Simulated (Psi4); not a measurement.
# CH2N2 (cyanamide): CAM-B3LYP/def2-TZVP

What is the energy change on altering one bond length of CH2N2 (cyanamide) at CAM-B3LYP/def2-TZVP? 

The calculation is run with Psi4 1.11.

**The experiment to reproduce.**

NIST CCCBDB quotes, for the gas: dipole moment 4.32 D.

The runs below are set against these values where they give the same quantity.

### 1 The molecule

CH2N2 has 5 atoms, charge 0, and is taken as a singlet. SMILES: `N#CN`. Geometry: relaxed at PBE0-D4/def2-TZVP.

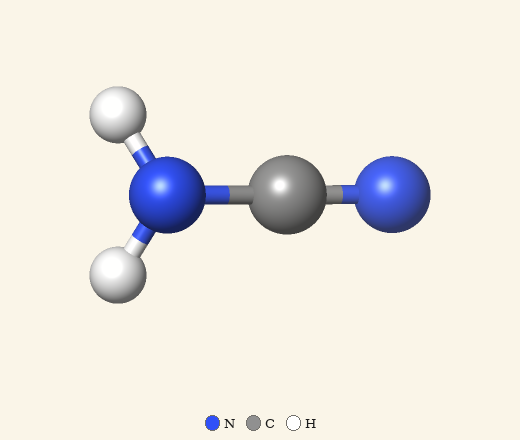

The structure, seen from a chosen angle (nitrogen blue, carbon grey, hydrogen white).

### 2 Energy and forces at CAM-B3LYP/def2-TZVP

File ch2n2.xyz:

```xyz
5
CH2N2
N      0.447810    -1.270520     1.345510
C      0.216740    -0.523780     0.496350
N     -0.007960     0.313840    -0.518670
H     -0.900000     0.205110    -0.976640
H      0.243420     1.275350    -0.346570
```

File run_ase.py:

```python
import numpy as np
from ase.calculators.psi4 import Psi4
from ase.io import read

mol = read('ch2n2.xyz')
calc = Psi4(atoms=mol, method='cam-b3lyp', basis='def2-TZVP', memory='2200MB', num_threads=1, charge=0, multiplicity=1, label='ch2n2')
calc.psi4.set_options({'puream': True, 'e_convergence': 1e-09, 'd_convergence': 1e-08, 'scf_type': 'pk', 'dft_radial_points': 99, 'dft_spherical_points': 590})
mol.calc = calc

forces = mol.get_forces()
print(f'energy: {mol.get_potential_energy():.6f} eV')
print('forces / eV A^-1')
print(np.round(forces, 5))
```

Started as:

```bash
$ python run_ase.py
```

ch2n2.dat:

```text
[...]
  Running in c1 symmetry.
[...]
  Nuclear repulsion =   59.596520300164052
[...]
  Multiplicity = 1
[...]
  Nalpha       = 11
  Nbeta        = 11
[...]
    Number of basis functions: 105
[...]
   @RKS iter   1:  -148.54874013956629   -4.56031e-01   7.16424e-03 DIIS/ADIIS
[...]
   @RKS iter  11:  -148.77885450968915   -1.86446e-11   6.72350e-09 DIIS
[...]
    Orbital Energies [Eh]
    ---------------------
    Doubly Occupied:
       1A    -14.454667     2A    -14.380108     3A    -10.312424
       4A     -1.058787     5A     -0.970789     6A     -0.682197
       7A     -0.642059     8A     -0.485064     9A     -0.434774
      10A     -0.404885    11A     -0.346873
[...]
  @RKS Final Energy:  -148.77885450968915
   => Energetics <=
    Nuclear Repulsion Energy =             59.5965203001640518
    One-Electron Energy =                -318.4534515371477141
    Two-Electron Energy =                 124.6162009030931017
    DFT Exchange-Correlation Energy =     -14.5381241757986093
    Empirical Dispersion Energy =           0.0000000000000000
    VV10 Nonlocal Energy =                  0.0000000000000000
    Total Energy =                       -148.7788545096891539
[...]
 Multipole Moments:
 ------------------------------------------------------------------------------------
     Multipole            Electronic (a.u.)      Nuclear  (a.u.)        Total (a.u.)
 ------------------------------------------------------------------------------------
 L = 1.  Multiply by 2.5417464519 to convert [e a0] to [Debye]
 Dipole X            :          0.3255768           -0.9770188           -0.6514420
 Dipole Y            :         -0.8630408            2.1997462            1.3367054
 Dipole Z            :          0.8751108           -1.9634884           -1.0883776
 Magnitude           :                                                    1.8427490
[...]
  -Total Gradient:
     Atom            X                  Y                   Z
    ------   -----------------  -----------------  -----------------
       1        0.002809600773    -0.008581295994     0.009481020511
       2       -0.003762245108     0.010564616796    -0.011122968476
       3        0.001640309942    -0.002168404986     0.000691132266
       4       -0.000330303985     0.000102651284     0.000482738163
       5       -0.000357467049     0.000082516064     0.000468128213
[...]
```

On the terminal:

```text
energy: -4048.478842 eV
forces / eV A^-1
[[-0.14448  0.44127 -0.48753]
 [ 0.19346 -0.54325  0.57197]
 [-0.08435  0.1115  -0.03554]
 [ 0.01698 -0.00528 -0.02482]
 [ 0.01838 -0.00424 -0.02407]]
```

Wall time 39 s (1 thread of AMD EPYC 7R43 (Zen 3), shared host); peak memory 0.94 GiB.

### 3 The distorted shape: the energy at CAM-B3LYP/def2-TZVP

File ch2n2.inp:

```
memory 2200 mb

molecule {
  N      0.515226    -1.521827     1.650041
  C      0.284156    -0.775087     0.800881
  N     -0.007960     0.313840    -0.518670
  H     -0.900000     0.205110    -0.976640
  H      0.243420     1.275350    -0.346570
  units angstrom
  symmetry c1
}

set globals {
  basis                def2-TZVP
  reference            rks
  puream               true
  e_convergence        1e-09
  d_convergence        1e-08
  scf_type             pk
  dft_radial_points    99
  dft_spherical_points 590
}

e_tot, wfn = energy('cam-b3lyp', return_wfn=True)
oeprop(wfn, 'MULLIKEN_CHARGES', 'MAYER_INDICES', 'WIBERG_LOWDIN_INDICES')
print_variables()
```

Started as:

```bash
$ psi4 -i ch2n2.inp -o ch2n2.out -n 1
```

ch2n2.out:

```text
[...]
  Running in c1 symmetry.
[...]
  Nuclear repulsion =   53.547370519131960
[...]
  Multiplicity = 1
[...]
  Nalpha       = 11
  Nbeta        = 11
[...]
    Number of basis functions: 105
[...]
   @RKS iter   1:  -148.47830356945641   -8.11633e-01   7.26933e-03 ADIIS/DIIS
[...]
   @RKS iter  12:  -148.70663247204166   -4.32010e-12   2.09280e-09 DIIS
[...]
    Orbital Energies [Eh]
    ---------------------
    Doubly Occupied:
       1A    -14.467937     2A    -14.409501     3A    -10.342659
       4A     -1.009373     5A     -0.967630     6A     -0.610403
       7A     -0.601753     8A     -0.455545     9A     -0.444016
      10A     -0.428191    11A     -0.368998
[...]
  @RKS Final Energy:  -148.70663247204166
   => Energetics <=
    Nuclear Repulsion Energy =             53.5473705191319596
    One-Electron Energy =                -306.4294800049611922
    Two-Electron Energy =                 118.5833283945052443
    DFT Exchange-Correlation Energy =     -14.4078513807176645
    Empirical Dispersion Energy =           0.0000000000000000
    VV10 Nonlocal Energy =                  0.0000000000000000
    Total Energy =                       -148.7066324720416333
[...]
 Multipole Moments:
 ------------------------------------------------------------------------------------
     Multipole            Electronic (a.u.)      Nuclear  (a.u.)        Total (a.u.)
 ------------------------------------------------------------------------------------
 L = 1.  Multiply by 2.5417464519 to convert [e a0] to [Debye]
 Dipole X            :          0.4373489           -1.0551891           -0.6178402
 Dipole Y            :         -1.2887981            2.4911420            1.2023439
 Dipole Z            :          1.3954789           -2.3165986           -0.9211198
 Magnitude           :                                                    1.6357931
[...]
  Mulliken Charges: (a.u.)
   Center  Symbol    Alpha    Beta     Spin     Total
       1     N     3.50724  3.50724  0.00000 -0.01448
       2     C     3.02683  3.02683  0.00000 -0.05366
       3     N     3.73049  3.73049  0.00000 -0.46099
       4     H     0.36772  0.36772  0.00000  0.26456
       5     H     0.36772  0.36772  0.00000  0.26456
   Total alpha = 11.00000, Total beta = 11.00000, Total charge =  0.00000
  Mayer Bond Indices:
[...]
```

Run time: 25 s. Hardware: 1 thread of AMD EPYC 7R43 (Zen 3), shared host; peak memory 0.92 GiB.

### 4 Results

Level: CAM-B3LYP/def2-TZVP.

| quantity | value |
| --- | --- |
| first shape: total energy | -148.77885 Eh |
| first shape: dipole moment | 4.68 D |
| first shape: HOMO energy | -9.44 eV |
| first shape: LUMO energy | 0.90 eV |
| first shape: HOMO–LUMO gap | 10.33 eV |
| first shape: largest force on an atom | 0.812 eV/Å |
| distorted shape: total energy | -148.70663 Eh |
| distorted shape: dipole moment | 4.16 D |
| distorted shape: HOMO energy | -10.04 eV |
| distorted shape: LUMO energy | -0.48 eV |
| distorted shape: HOMO–LUMO gap | 9.56 eV |
| energy change with the C2–N3 bond stretched from 1.335 to 1.736 Å | 1.965 eV |

In words: With the C2–N3 bond stretched from 1.335 to 1.736 Å the energy rises by 1.97 eV (45 kcal/mol). The first shape isn't relaxed at this level, so the change isn't measured from a minimum. The largest force (first shape) is 0.81 eV/Å: the shape isn't a stationary point for this species at this level. Experiment gives 4.32 D for the dipole moment (NIST CCCBDB), so the computed value is 0.36 D (8 %) too high. Mulliken charges (distorted shape) run from -0.46 on N3 to +0.26 on H4.
